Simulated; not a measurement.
# TaAl₁₅O₂₄ (charge +1): single-point calculation (part 1 of 4)

- system: TaAl₁₅O₂₄ (defect cell, 40 atoms in the cell, total charge +1)
- method: DFT PBE, scalar-relativistic, plane waves, PAW, spin-polarised

The structure derives from a Materials Project entry.

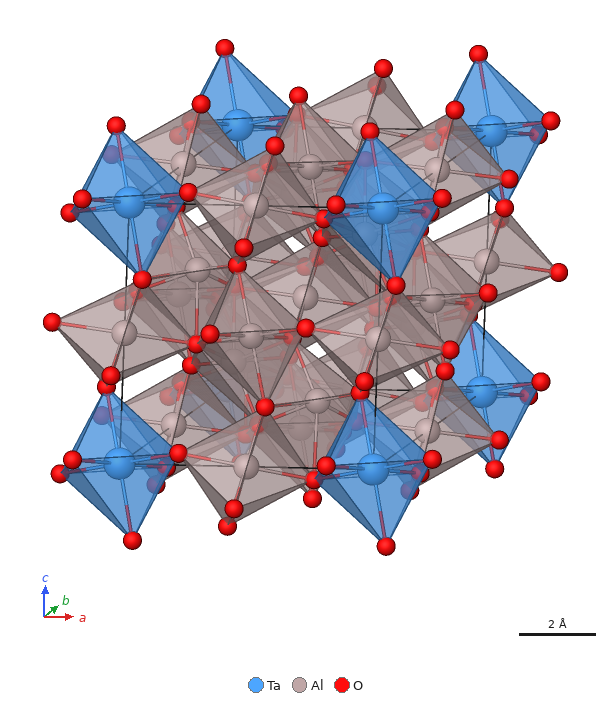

**Figure 1.** The structure as given in the input (polyhedral view of the cell of the calculation, seen slightly off an axis; polyhedra are completed across the faces of the cell). An atom can appear more than once, as a periodic image.

Input
```yaml
crystal:
  lattice:
    - [-4.7976, -2.769896, 4.462709]
    - [4.7976, -2.769896, 4.462709]
    - [0.0, 5.539791, 4.462709]
  atoms:
    - { symbol: Ta, position: [-0.0004393794, 0.0004322451, 0.0001287395], spin: 0.75 }
    - { symbol: Al, position: [0.499561836, 0.5004240936, 0.0001018624] }
    - { symbol: Al, position: [0.4995713937, 0.0003974232, 0.500114769] }
    - { symbol: Al, position: [-0.0004345848, 0.5004085754, 0.5000945265] }
    - { symbol: Al, position: [0.4995709943, 0.500403171, 0.5000853885] }
    - { symbol: Al, position: [-0.0004411488, 0.0004178334, 0.5001274798] }
    - { symbol: Al, position: [-0.0004374527, 0.500407303, 9.75226e-05] }
    - { symbol: Al, position: [0.4995493891, 0.0004012292, 0.0001023843] }
    - { symbol: Al, position: [0.692683683, 0.6935165639, 0.6932089998] }
    - { symbol: Al, position: [0.1964532604, 0.1975068134, 0.6885606548] }
    - { symbol: Al, position: [0.1966239441, 0.6888513587, 0.1969837397] }
    - { symbol: Al, position: [0.6879586001, 0.1973007671, 0.1971917274] }
    - { symbol: Al, position: [0.3064155496, 0.3072878848, 0.3069905914] }
    - { symbol: Al, position: [0.8026763881, 0.8033338941, 0.3116478693] }
    - { symbol: Al, position: [0.8024633864, 0.3119695551, 0.8032181085] }
    - { symbol: Al, position: [0.3110986321, 0.8034996876, 0.8029970813] }
    - { symbol: O, position: [0.4186096729, 0.5577526706, 0.2524857997] }
    - { symbol: O, position: [0.9065932619, 0.0733625063, 0.2705916548], spin: 0.2 }
    - { symbol: O, position: [0.9131378797, 0.5621506244, 0.750674583] }
    - { symbol: O, position: [0.4109511196, 0.0567487913, 0.7526761961] }
    - { symbol: O, position: [0.4421581869, 0.7480366596, 0.5810002793] }
    - { symbol: O, position: [0.9432076976, 0.2478338076, 0.5887200542] }
    - { symbol: O, position: [0.9266523173, 0.7299437115, 0.0930034475], spin: 0.2 }
    - { symbol: O, position: [0.4378255197, 0.249819631, 0.086546321] }
    - { symbol: O, position: [0.7471712633, 0.581357274, 0.4427341589] }
    - { symbol: O, position: [0.2489751912, 0.0868474527, 0.4384089584] }
    - { symbol: O, position: [0.2469837518, 0.589016149, 0.9437517553] }
    - { symbol: O, position: [0.7291048913, 0.0933182773, 0.927193585], spin: 0.2 }
    - { symbol: O, position: [0.2519313156, 0.4195070213, 0.5574824536] }
    - { symbol: O, position: [0.7501293209, 0.9139742563, 0.56185266] }
    - { symbol: O, position: [0.7521142093, 0.4118070653, 0.0564368121] }
    - { symbol: O, position: [0.2700027996, 0.9074949909, 0.073025138], spin: 0.2 }
    - { symbol: O, position: [0.5569134065, 0.252782194, 0.4191990075] }
    - { symbol: O, position: [0.0559002922, 0.7529668042, 0.4115205687] }
    - { symbol: O, position: [0.0725220657, 0.2708933964, 0.9071990567], spin: 0.2 }
    - { symbol: O, position: [0.5612773026, 0.750990862, 0.9136558299] }
    - { symbol: O, position: [0.5804656687, 0.4430404725, 0.7477217596] }
    - { symbol: O, position: [0.092450281, 0.9274595347, 0.7296841518], spin: 0.2 }
    - { symbol: O, position: [0.0859685627, 0.4386761305, 0.2495256083] }
    - { symbol: O, position: [0.5881467492, 0.9440419244, 0.2475359589] }
magnetization:
  spin_polarized: true
total_charge: 1
basis:
  ecutwfc: 420
  fft_grid_basis: typed
kpoints:
  mp_grid: { grid: [3, 3, 3] }
hamiltonian:
  xc: pbe
  pseudopotentials: { kind: paw }
scf:
  occupations: { method: gaussian, width: 0.05 }
output:
  forces: true
  stress: false
  eigenvalues: true
  bader: true
  write_density: true
  volumetric_format: npy
  populations: true
```

Run on 4 threads of Arm Neoverse V2, 24 GiB of memory available, shared host.

Launched with:
```bash
dft run input.yaml --threads 4 --pin off --max-ram 10240MiB --backend cpu --events-out ev --progress --plain --runs-dir out
```

Log
```
Engine: dft, aarch64-unknown-linux-gnu
Pseudopotentials: kind: paw
Pseudopotential: Ta, paw, valence charge 13, recommended cutoff 420 eV (normal), Ta.paw
Pseudopotential: Al, paw, valence charge 3, recommended cutoff 420 eV (normal), Al.paw
Pseudopotential: O, paw, valence charge 6, recommended cutoff 420 eV (normal), O.paw
Functional definition: PBE
  parameter kappa = 0.804
  parameter beta = 0.06672455060314922
  exchange = pbe_x(kappa = kappa, mu = beta*pi^2/3)
  correlation = pbe_c(beta = beta)
Crystal: 40 atoms, lattice volume = 355.826 Å³
Basis set: ecut = 420 eV, 6945 PW (Γ), exchange–correlation on 96×96×96 points (8 copies of the dense FFT grid, shifted against one another)
Bands: 142, of which v1, the nominal top of the filled ones, is band 101 counted from 1 (100 counted from 0)
Symmetry: 1 space group operations
Space group: P1 (ITA 1), of the structure as read, at distance tolerance 7.1e-5 Å
Magnetic group: BNS 1.1 (UNI 1), of the structure as read, at distance tolerance 7.1e-5 Å
k-points: 14 of 27 (time reversal used)
Non-local potential: Ta, projectors of the file, l = 0: 3, l = 1: 2, l = 2: 2, l = 3: 1
Non-local potential: Al, projectors of the file, l = 0: 2, l = 1: 2, l = 2: 1
Non-local potential: O, projectors of the file, l = 0: 2, l = 1: 2, l = 2: 1
PAW form: soft (Blöchl's): semilocal exchange-correlation on the pseudo side does not see the compensation charge
PAW one-centre angular grid: Ta, 590 points (default); XC on 64 Gauss nodes
PAW one-centre angular grid: Al, 110 points (default); XC on 64 Gauss nodes
PAW one-centre angular grid: O, 110 points (default); XC on 64 Gauss nodes
Initial density: superposition of atomic densities (chi_scale 0.1, normalization cell, long waves kept (reshape's long-wave potential 0.31 eV rms))
Starting moments: Σ|m| = 1.95 μB on 7 of 40 sites
Initial wavefunctions: pseudopotential atomic-orbital guess
Functional: x = pbe(κ = 0.804, μ = 0.2195149727645171), c = pbe(β = 0.06672455060314922)
```

Run time: the run behind this (40 atoms in its input) needed 12 min of wall time on 4 threads of Arm Neoverse V2. The machine was shared, so the time is rough. The program was a development build.
